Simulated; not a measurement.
## Au_Al (−2) in a 54-atom cell of AlN (F-43m)

Wanted: the geometry of Au_Al at charge −2 in AlN (F-43m), and the states that it brings. We take a cell of 54 host atoms with 1 Al taken out and 1 Au put in.

Method: plane-wave PAW DFT, r2SCAN; relaxation and single points of a defect supercell at fixed charge in a uniform background.

## Step 1: Starting point

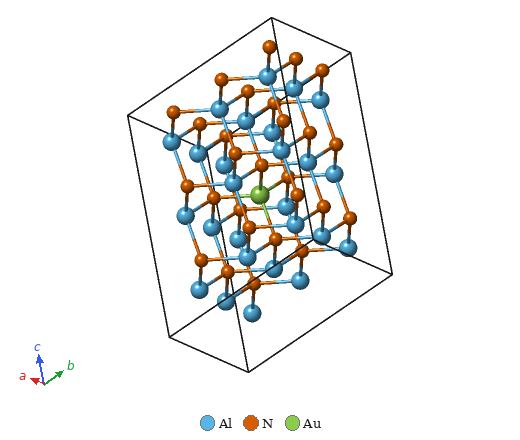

Start, viewed slightly off an axis; aluminium blue, nitrogen orange, gold green.

The cell holds 54 atoms: 26 Al, 27 N and 1 Au. Its edges and angles: a = 9.269 Å, b = 9.269 Å, c = 9.269 Å, α = 60.0°, β = 60.0°, γ = 60.0°. It derives from AlN (space group F-43m). Nearest the centre at fractional (0.333, 0.667, 0.667): Au35 at 0.00 Å, N34 at 1.89 Å, N30 at 1.89 Å, N18 at 1.89 Å, N36 at 1.89 Å, Al23 at 3.09 Å, Al31 at 3.09 Å, Al5 at 3.09 Å. The cell carries charge −2.

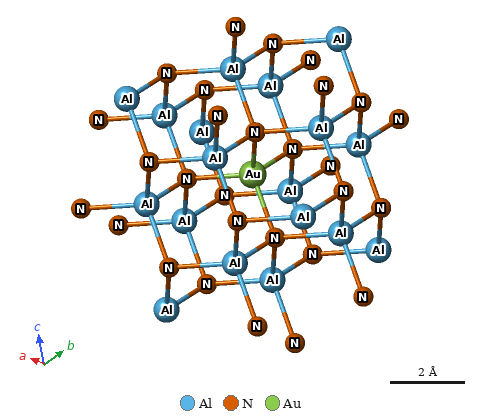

The atoms within 5 Å of the centre.

Coordinates:

```xyz
54
Lattice="0.0000 6.5542 6.5542 6.5542 0.0000 6.5542 6.5542 6.5542 0.0000" Properties=species:S:1:pos:R:3 pbc="T T T"
Al    0.0000    0.0000    0.0000
N     1.0924    1.0924    1.0924
Al    2.1847    2.1847    0.0000
N     3.2771    3.2771    1.0924
Al    4.3695    4.3695    0.0000
N     5.4618    5.4618    1.0924
Al    2.1847    0.0000    2.1847
N     3.2771    1.0924    3.2771
Al    4.3695    2.1847    2.1847
N     5.4618    3.2771    3.2771
Al    6.5542    4.3695    2.1847
N     7.6466    5.4618    3.2771
Al    4.3695    0.0000    4.3695
N     5.4618    1.0924    5.4618
Al    6.5542    2.1847    4.3695
N     7.6466    3.2771    5.4618
Al    8.7389    4.3695    4.3695
N     9.8313    5.4618    5.4618
Al    0.0000    2.1847    2.1847
N     1.0924    3.2771    3.2771
Al    2.1847    4.3695    2.1847
N     3.2771    5.4618    3.2771
Al    4.3695    6.5542    2.1847
N     5.4618    7.6466    3.2771
Al    2.1847    2.1847    4.3695
N     3.2771    3.2771    5.4618
Al    4.3695    4.3695    4.3695
N     5.4618    5.4618    5.4618
Al    6.5542    6.5542    4.3695
N     7.6466    7.6466    5.4618
Al    4.3695    2.1847    6.5542
N     5.4618    3.2771    7.6466
Al    6.5542    4.3695    6.5542
N     7.6466    5.4618    7.6466
Au    8.7389    6.5542    6.5542
N     9.8313    7.6466    7.6466
Al    0.0000    4.3695    4.3695
N     1.0924    5.4618    5.4618
Al    2.1847    6.5542    4.3695
N     3.2771    7.6466    5.4618
Al    4.3695    8.7389    4.3695
N     5.4618    9.8313    5.4618
Al    2.1847    4.3695    6.5542
N     3.2771    5.4618    7.6466
Al    4.3695    6.5542    6.5542
N     5.4618    7.6466    7.6466
Al    6.5542    8.7389    6.5542
N     7.6466    9.8313    7.6466
Al    4.3695    4.3695    8.7389
N     5.4618    5.4618    9.8313
Al    6.5542    6.5542    8.7389
N     7.6466    7.6466    9.8313
Al    8.7389    8.7389    8.7389
N     9.8313    9.8313    9.8313
```

The host's dielectric constants go in as inputs: 4.64 for the electrons alone, 8.51 with the ions, computed on the host (DFPT, PBEsol, on the r2SCAN cell), and a cell off the functional's own equilibrium shifts the ionic part.

The cell's shortest repeat is 9.3 Å.

## Step 2: Relaxation, r2SCAN

Random displacements of about 0.05 Å break the site symmetry at the start, so that the relaxation can reach a distorted minimum if there is one. Forces are taken at one point at (¼, ¼, ¼). The cell holds 2 electrons more than the neutral one, with a uniform background that keeps it neutral on the whole.

File qm2.relax/input.yaml:

```yaml
crystal:
  lattice:
    - [0.0, 6.55418986, 6.55418986]
    - [6.55418986, 0.0, 6.55418986]
    - [6.55418986, 6.55418986, 0.0]
  atoms:
    - { symbol: Al, position: [0.0, 0.0, 0.0] }
    - { symbol: "N", position: [0.08333333, 0.08333333, 0.08333333] }
    - { symbol: Al, position: [0.0, 0.0, 0.33333333] }
    - { symbol: "N", position: [0.08333333, 0.08333333, 0.41666667] }
    - { symbol: Al, position: [0.0, 0.0, 0.66666667] }
    - { symbol: "N", position: [0.08333333, 0.08333333, 0.75] }
    - { symbol: Al, position: [0.0, 0.33333333, 0.0] }
    - { symbol: "N", position: [0.08333333, 0.41666667, 0.08333333] }
    - { symbol: Al, position: [0.0, 0.33333333, 0.33333333] }
    - { symbol: "N", position: [0.08333333, 0.41666667, 0.41666667] }
    - { symbol: Al, position: [0.0, 0.33333333, 0.66666667] }
    - { symbol: "N", position: [0.08333333, 0.41666667, 0.75] }
    - { symbol: Al, position: [0.0, 0.66666667, 0.0] }
    - { symbol: "N", position: [0.08333333, 0.75, 0.08333333] }
    - { symbol: Al, position: [0.0, 0.66666667, 0.33333333] }
    - { symbol: "N", position: [0.08333333, 0.75, 0.41666667] }
    - { symbol: Al, position: [0.0, 0.66666667, 0.66666667] }
    - { symbol: "N", position: [0.08333333, 0.75, 0.75] }
    - { symbol: Al, position: [0.33333333, 0.0, 0.0] }
    - { symbol: "N", position: [0.41666667, 0.08333333, 0.08333333] }
    - { symbol: Al, position: [0.33333333, 0.0, 0.33333333] }
    - { symbol: "N", position: [0.41666667, 0.08333333, 0.41666667] }
    - { symbol: Al, position: [0.33333333, 0.0, 0.66666667] }
    - { symbol: "N", position: [0.41666667, 0.08333333, 0.75] }
    - { symbol: Al, position: [0.33333333, 0.33333333, 0.0] }
    - { symbol: "N", position: [0.41666667, 0.41666667, 0.08333333] }
    - { symbol: Al, position: [0.33333333, 0.33333333, 0.33333333] }
    - { symbol: "N", position: [0.41666667, 0.41666667, 0.41666667] }
    - { symbol: Al, position: [0.33333333, 0.33333333, 0.66666667] }
    - { symbol: "N", position: [0.41666667, 0.41666667, 0.75] }
    - { symbol: Al, position: [0.33333333, 0.66666667, 0.0] }
    - { symbol: "N", position: [0.41666667, 0.75, 0.08333333] }
    - { symbol: Al, position: [0.33333333, 0.66666667, 0.33333333] }
    - { symbol: "N", position: [0.41666667, 0.75, 0.41666667] }
    - { symbol: Au, position: [0.33333333, 0.66666667, 0.66666667] }
    - { symbol: "N", position: [0.41666667, 0.75, 0.75] }
    - { symbol: Al, position: [0.66666667, 0.0, 0.0] }
    - { symbol: "N", position: [0.75, 0.08333333, 0.08333333] }
    - { symbol: Al, position: [0.66666667, 0.0, 0.33333333] }
    - { symbol: "N", position: [0.75, 0.08333333, 0.41666667] }
    - { symbol: Al, position: [0.66666667, 0.0, 0.66666667] }
    - { symbol: "N", position: [0.75, 0.08333333, 0.75] }
    - { symbol: Al, position: [0.66666667, 0.33333333, 0.0] }
    - { symbol: "N", position: [0.75, 0.41666667, 0.08333333] }
    - { symbol: Al, position: [0.66666667, 0.33333333, 0.33333333] }
    - { symbol: "N", position: [0.75, 0.41666667, 0.41666667] }
    - { symbol: Al, position: [0.66666667, 0.33333333, 0.66666667] }
    - { symbol: "N", position: [0.75, 0.41666667, 0.75] }
    - { symbol: Al, position: [0.66666667, 0.66666667, 0.0] }
    - { symbol: "N", position: [0.75, 0.75, 0.08333333] }
    - { symbol: Al, position: [0.66666667, 0.66666667, 0.33333333] }
    - { symbol: "N", position: [0.75, 0.75, 0.41666667] }
    - { symbol: Al, position: [0.66666667, 0.66666667, 0.66666667] }
    - { symbol: "N", position: [0.75, 0.75, 0.75] }
  host:
    repeats: [3, 3, 3]
    atoms:
      - { symbol: Al, position: [0.0, 0.0, 0.0] }
      - { symbol: "N", position: [0.25, 0.25, 0.25] }
total_charge: -2
basis:
  ecutwfc: 500
  xc_grid: 2
hamiltonian:
  xc: r2scan
  pseudopotentials: { kind: paw, paw: { folder: soft_1 } }
kpoints:
  mp_grid: { grid: [1, 1, 1], shift: [0.25, 0.25, 0.25] }
scf:
  occupations: { method: fixed }
  max_iter: 100
output:
  forces: true
  charged_corrections:
    epsilon: 4.64
    static_epsilon: 8.51
    defect_position: [0.333333, 0.666667, 0.666667]
relax:
  f_tol: 0.02
  max_steps: 80
  random_displacement: { amplitude: 0.05, seed: 4251 }
checkpoint:
  write: "../qm2.relax.run"
  compress: false
  write_wavefunctions: true
  write_every: 100000
```

Command:

```
$ dft run input.yaml --threads 4 --pin off --max-ram 7536MiB --backend cpu --events-out ev --progress --plain --runs-dir out
```

Numbers of over 12 decimals in the logs are rounded to 6 here.

Output:

```text
[... repeated set-up lines and file paths are left out, and long positions are rounded to six places ...]
Engine: dft, aarch64-unknown-linux-gnu
Pseudopotentials: kind: paw
Pseudopotential: Al, paw, valence charge 3, recommended cutoff 500 eV (meta_gga), soft_1/Al.paw
Pseudopotential: N, paw, valence charge 5, recommended cutoff 500 eV (meta_gga), soft_1/N.paw
Pseudopotential: Au, paw, valence charge 19, recommended cutoff 500 eV (meta_gga), soft_1/Au.paw
Functional definition: r2SCAN
  parameter k0 = 0.174
  parameter k1 = 0.065
  parameter a1 = 4.9479
  exchange = r2scan_x(k0 = k0, k1 = k1, a1 = a1)
  correlation = r2scan_c
Crystal: 54 atoms, lattice volume = 563.102 Å³
Basis set: ecut = 500 eV, 14331 PW (Γ), exchange–correlation on 144×144×144 points (8 copies of the dense FFT grid, shifted against one another)
Bands: 171, of which v1, the nominal top of the filled ones, is band 117 counted from 1 (116 counted from 0)
Symmetry: 1 space group operations
k-points: 1
Non-local potential: Al, projectors of the file, l = 0: 2, l = 1: 2, l = 2: 1
Non-local potential: N, projectors of the file, l = 0: 2, l = 1: 2, l = 2: 1
Non-local potential: Au, projectors of the file, l = 0: 3, l = 1: 2, l = 2: 2, l = 3: 1
PAW form: soft (Blöchl's): semilocal exchange-correlation on the pseudo side does not see the compensation charge
PAW frozen core: Al, regenerated for the run's functional (the file was generated under x = pbe(κ = 0.804, μ = 0.219515), c = pbe(β = 0.066725))
PAW frozen core: N, regenerated for the run's functional (the file was generated under x = pbe(κ = 0.804, μ = 0.219515), c = pbe(β = 0.066725))
PAW frozen core: Au, regenerated for the run's functional (the file was generated under x = pbe(κ = 0.804, μ = 0.219515), c = pbe(β = 0.066725))
PAW one-centre angular grid: Al, 302 points (default); XC on 160 Gauss nodes
PAW one-centre angular grid: N, 302 points (default); XC on 160 Gauss nodes
PAW one-centre angular grid: Au, 590 points (default); XC on 160 Gauss nodes
Initial density: superposition of atomic densities (chi_scale 0.1, normalization cell, long waves kept (reshape's long-wave potential 0.06 eV rms))
Initial wavefunctions: pseudopotential atomic-orbital guess
Functional: x = r2scan, c = r2scan; τ floored in thin density (d = 2e-4 eV/Å³)
SCF iter   1: F=—  HF=-37686.926957 eV  |F-HF|=—  |Δ(HF+E_count)|=         —  Δρ=1.50e-1  dr2=2.11e2  dr2_τ=1.71e1  ethr=3.10e-3  ⟨swp⟩=5.0  Hψ=556  notcnv=0  defer=52
preconditioner: auto → Resta (q_TF=auto, 2.357 Å⁻¹)  ε∞=3.5  [insulator: Δε(μ)=0.051 eV  Ē_g=14.899 eV  n_scr=136 (ndim 8)  ℏωp=23.5 eV  f_vac=0.000  ε∞_Penn≈3.5]
SCF iter   2: F=—  HF=-37664.077911 eV  |F-HF|=—  |Δ(HF+E_count)|=    2.28e1  Δρ=7.40e-2  dr2=4.37e1  dr2_τ=9.67e0  ethr=3.10e-3  ⟨swp⟩=5.0  Hψ=503  notcnv=0  defer=50
SCF iter   3: F=—  HF=-37656.871835 eV  |F-HF|=—  |Δ(HF+E_count)|=    7.21e0  Δρ=3.69e-2  dr2=8.04e0  dr2_τ=3.60e-1  ethr=3.10e-3  ⟨swp⟩=3.0  Hψ=307  notcnv=0  defer=50
SCF iter   4: F=—  HF=-37657.253849 eV  |F-HF|=—  |Δ(HF+E_count)|=   3.82e-1  Δρ=1.39e-2  dr2=1.49e0  dr2_τ=1.15e-1  ethr=3.10e-3  ⟨swp⟩=2.0  Hψ=299  notcnv=0  defer=52
SCF iter   5: F=—  HF=-37657.186778 eV  |F-HF|=—  |Δ(HF+E_count)|=   6.71e-2  Δρ=5.96e-3  dr2=2.35e-1  dr2_τ=3.71e-2  ethr=6.36e-4  ⟨swp⟩=2.0  Hψ=298  notcnv=0  defer=51
SCF iter   6: F=—  HF=-37657.136990 eV  |F-HF|=—  |Δ(HF+E_count)|=   4.98e-2  Δρ=1.23e-3  dr2=1.12e-2  dr2_τ=7.91e-4  ethr=1.00e-4  ⟨swp⟩=2.0  Hψ=212  notcnv=0  defer=52
SCF iter   7: F=—  HF=-37657.137611 eV  |F-HF|=—  |Δ(HF+E_count)|=   6.21e-4  Δρ=6.02e-4  dr2=4.19e-3  dr2_τ=2.80e-4  ethr=4.77e-6  ⟨swp⟩=2.0  Hψ=239  notcnv=0  defer=52
SCF iter   8: F=—  HF=-37657.136878 eV  |F-HF|=—  |Δ(HF+E_count)|=   7.33e-4  Δρ=1.60e-4  dr2=2.25e-4  dr2_τ=5.43e-6  ethr=1.79e-6  ⟨swp⟩=2.0  Hψ=178  notcnv=0  defer=52
SCF iter   9: F=—  HF=-37657.136874 eV  |F-HF|=—  |Δ(HF+E_count)|=   4.15e-6  Δρ=4.81e-5  dr2=1.55e-5  dr2_τ=2.01e-6  ethr=9.61e-8  ⟨swp⟩=2.0  Hψ=206  notcnv=0  defer=52
SCF iter  10: F=-37657.136872 eV  HF=-37657.136874 eV  |F-HF|=1.67e-6  |Δ(HF+E_count)|=   5.81e-7  Δρ=1.49e-5  dr2=2.48e-6  dr2_τ=1.69e-7  ethr=4.27e-9  ⟨swp⟩=4.0  Hψ=413  notcnv=0
SCF 1 converged in 10 iterations: F = -37657.136872 eV  dr2 = 2.48e-6
  greatest PAW one-centre occupation: 1.000 electrons in one spin orbital (limit 2), on the Au atom at site 34 (counted from 0), in its partial waves of l = 0
relax step   1: F+E_penalty+E_count = -37657.13687208 eV  Δ(F+E_penalty+E_count) = +0.000e0 eV  max|allowed force component| = 7.112e0 eV/Å  Δτ_max = 0.0000 Å  (10 SCF iters, dr2 threshold 1.00e-5 eV, accepted)
[... the SCF cycles and remarks between the steps are left out from here to the last step ...]
relax step   2: F+E_penalty+E_count = -37662.65944420 eV  Δ(F+E_penalty+E_count) = -5.523e0 eV  max|allowed force component| = 2.737e0 eV/Å  Δτ_max = 0.1953 Å  (6 SCF iters, dr2 threshold 1.00e-4 eV, accepted)
relax step   3: F+E_penalty+E_count = -37664.06594125 eV  Δ(F+E_penalty+E_count) = -1.406e0 eV  max|allowed force component| = 4.797e-1 eV/Å  Δτ_max = 0.1314 Å  (6 SCF iters, dr2 threshold 1.00e-4 eV, accepted)
relax step   4: F+E_penalty+E_count = -37664.13500984 eV  Δ(F+E_penalty+E_count) = -6.907e-2 eV  max|allowed force component| = 2.352e-1 eV/Å  Δτ_max = 0.1228 Å  (6 SCF iters, dr2 threshold 1.44e-5 eV, accepted)
relax step   5: F+E_penalty+E_count = -37664.14339183 eV  Δ(F+E_penalty+E_count) = -8.382e-3 eV  max|allowed force component| = 2.191e-1 eV/Å  Δτ_max = 0.1460 Å  (7 SCF iters, dr2 threshold 3.46e-6 eV, accepted)
relax step   6: F+E_penalty+E_count = -37664.16400328 eV  Δ(F+E_penalty+E_count) = -2.061e-2 eV  max|allowed force component| = 1.525e-2 eV/Å  Δτ_max = 0.0604 Å  (6 SCF iters, dr2 threshold 1.15e-5 eV, accepted)
iter 1 solved again at ethr=6.76e-10 eV; its pass at ethr=3.10e-3 eV (dr2=1.58e-6 eV) is discarded
SCF iter   1: F=—  HF=-37664.164004 eV  |F-HF|=—  |Δ(HF+E_count)|=         —  Δρ=1.56e-5  dr2=1.58e-6  dr2_τ=1.31e-7  ethr=6.76e-10  ⟨swp⟩=1.0  Hψ=401  notcnv=0  defer=50
SCF iter   2: F=—  HF=-37664.164004 eV  |F-HF|=—  |Δ(HF+E_count)|=   1.37e-8  Δρ=7.22e-6  dr2=3.39e-7  dr2_τ=2.75e-8  ethr=6.75e-10  ⟨swp⟩=2.0  Hψ=211  notcnv=0  defer=50
SCF iter   3: F=-37664.164004 eV  HF=-37664.164004 eV  |F-HF|=2.80e-8  |Δ(HF+E_count)|=   1.56e-7  Δρ=3.38e-6  dr2=7.66e-8  dr2_τ=6.30e-9  ethr=4.27e-11  ⟨swp⟩=4.0  Hψ=458  notcnv=0
SCF 7 converged in 3 iterations: F = -37664.164004 eV  dr2 = 7.66e-8
relax step   7: F+E_penalty+E_count = -37664.16400384 eV  Δ(F+E_penalty+E_count) = -5.655e-7 eV  max|allowed force component| = 1.525e-2 eV/Å  Δτ_max = 0.0000 Å  (3 SCF iters, accepted)
NSCF: frozen V_eff on 1 k-points
the band table was solved once a step of the walk had ended and its energy, with any forces and stress, was formed, with the checks that follow a solve (948 applications of the Hamiltonian). They found nothing against the state; [...]
iter 1 solved again at ethr=3.27e-11 eV; its pass at ethr=3.10e-3 eV (dr2=7.66e-8 eV) is discarded
SCF iter   1: F=—  HF=-37664.164004 eV  |F-HF|=—  |Δ(HF+E_count)|=         —  Δρ=3.38e-6  dr2=7.66e-8  dr2_τ=6.30e-9  ethr=3.27e-11  ⟨swp⟩=1.0  Hψ=476  notcnv=0
SCF iter   2: F=-37664.164004 eV  HF=-37664.164004 eV  |F-HF|=1.74e-8  |Δ(HF+E_count)|=   2.41e-8  Δρ=2.07e-6  dr2=2.85e-8  dr2_τ=7.66e-10  ethr=3.27e-11  ⟨swp⟩=3.0  Hψ=408  notcnv=0
SCF 8 converged in 2 iterations: F = -37664.164004 eV  dr2 = 2.85e-8
NSCF: frozen V_eff on 1 k-points
the band table was solved once a step of the walk had ended and its energy, with any forces and stress, was formed, with the checks that follow a solve (664 applications of the Hamiltonian). They found nothing against the state; [...]
SCF converged after 2 iterations
Free energy (F): -37664.164004 eV
Harris-Foulkes:  -37664.164004 eV  (|F-HF|=1.74e-8)
Internal energy: -37664.164004 eV  (E = F + TS)
E sigma→0 (E₀):  -37664.164004 eV
Fermi energy:    9.062113 eV
--- Per-component energies (eV) ---
  E_band       = -19.027597
  E_kinetic    = 4862.867092
  E_local      = -9214.125433  (includes V_loc(G=0)·N_el)
  E_nonlocal   = 1273.973149
  E_hartree    = 3708.644940
  E_xc         = -2791.423921
  E_vxc        = -3471.449566  (∫ρ·V_xc dr)
  E_paw        = -25620.301347  (= ΣΔE_a)
  E_vpaw       = -1077.545905  (= ΣTr[D̂ρ^β])
  E_aug_tail   = -0.000111  (compensation charges beyond the density's cutoff)
  E_vtau       = 189.963389  (kinetic-family band-sum trace: ∫τ·v_τ [+ j·A + Jᵃ·Aᵃ] dr)
  E_ewald      = -9881.260863
  E_core_change = -2.537508  (= ΣΔE_core)
  E_smearing   = -0.000000  (= −TS)
  E_closure    = 0.000000  (closes the sum)
  E_deformation_potential = -35.034619  (in the stress; not in F)
  Σ components = -37664.164004   (vs F -37664.164004, Δ=0.00e0)
--- Forces (eV/Å), atoms counted from 1 ---
  atom   1  Al    -0.00044960     0.00445560    -0.00162593
  atom   2  N      0.00366126    -0.00394842    -0.00743869
  [... 2 atoms left out ...]
  atom   5  Al    -0.00609339    -0.00281974    -0.00837158
  [... 7 atoms left out ...]
  atom  13  Al    -0.00456229    -0.00006861    -0.00315387
  [... 4 atoms left out ...]
  atom  18  N     -0.00362648    -0.00082568     0.00032714
  [... 4 atoms left out ...]
  atom  23  Al    -0.00173498    -0.00237082    -0.00671768
  [... 6 atoms left out ...]
  atom  30  N     -0.00218975    -0.00628430    -0.00052703
  atom  31  Al    -0.00225930    -0.00090140     0.00378231
  [... 2 atoms left out ...]
  atom  34  N     -0.00125121    -0.00486492    -0.00362364
  atom  35  Au     0.01200586     0.01428690     0.01027000
  atom  36  N      0.00958431     0.01020295     0.01189416
  [... 16 atoms left out ...]
  atom  53  Al    -0.00024245    -0.00692281    -0.00415257
  [... 1 atom left out ...]
  max |Σ_I F_I| component: 7.67e-3 eV/Å
--- Charged-cell corrections in eV (Makov–Payne, q = -2.000 e, ε = 8.510) ---
  F (periodic)     = -37664.164004  (uncorrected; the corrections below are reported, never added to it)
  E_corr1          = +1.183667  (monopole, q²α_M/2εL)
  F Makov-Payne    = -37662.980337  (F + E_corr1; no measured alignment; for a localised charge, not one spread in a band: unchecked)
  no potential alignment in this run, which stands beside a crystal: run the host's input off dft write-host-input, and read the two finished runs by dft place-levels (neither reads a slab, a wire or a sheet, whose cell leaves a vacuum)
--- Band table (eV) ---
  k-point 0: bands = ["-97.4750", "-48.2859", "-48.2744", "-48.2743", [... 163 left out ...] "18.5318", "18.6385", "19.0238", "19.2366"]
--- Relaxed structure (7 steps of the walk, 7 accepted, 0 SCFs on fresh bases) ---
  F+E_penalty+E_count = -37664.16400384 eV   max|allowed force component| = 1.525e-2 eV/Å
  atoms:
    - { symbol: Al, position: [0.001287, -0.000435, -0.000974] }
    - { symbol: N, position: [0.084184, 0.083742, 0.083209] }
    [... 2 atoms left out ...]
    - { symbol: Al, position: [0.001038, -0.001876, 0.666968] }
    [... 7 atoms left out ...]
    - { symbol: Al, position: [0.001047, 0.667496, -0.002438] }
    [... 4 atoms left out ...]
    - { symbol: N, position: [0.044845, 0.762319, 0.761785] }
    [... 4 atoms left out ...]
    - { symbol: Al, position: [0.334317, -0.000227, 0.666603] }
    [... 6 atoms left out ...]
    - { symbol: N, position: [0.429450, 0.377774, 0.761790] }
    - { symbol: Al, position: [0.334271, 0.667090, -0.000701] }
    [... 2 atoms left out ...]
    - { symbol: N, position: [0.429495, 0.762235, 0.377215] }
    - { symbol: Au, position: [0.337806, 0.670862, 0.670165] }
    - { symbol: N, position: [0.433144, 0.765921, 0.765468] }
    [... 16 atoms left out ...]
    - { symbol: Al, position: [0.666998, 0.667093, 0.666629] }
    [... 1 atom left out ...]
```

Wall time 53 s (4 threads of Arm Neoverse V2, shared host); peak memory 1.2 GiB.

(Continued in part 2 of 2.)

[Logs are printed without paths, hosts, clocks, repeated set-up lines and the standing remarks that a program may print on its own settings, such as how far it seeks lower states.]

[Hosts, paths, dates, database ids (printed as entryN), source tags and the programs' standing remarks are cut or masked in the printed files.]

[A defect's name tells the site on which it was built; relaxed atoms can leave that site.]

[For some hosts the program warned that the k-mesh of the response run may be too coarse for force constants and the static dielectric constant; such warnings are not shown here.]
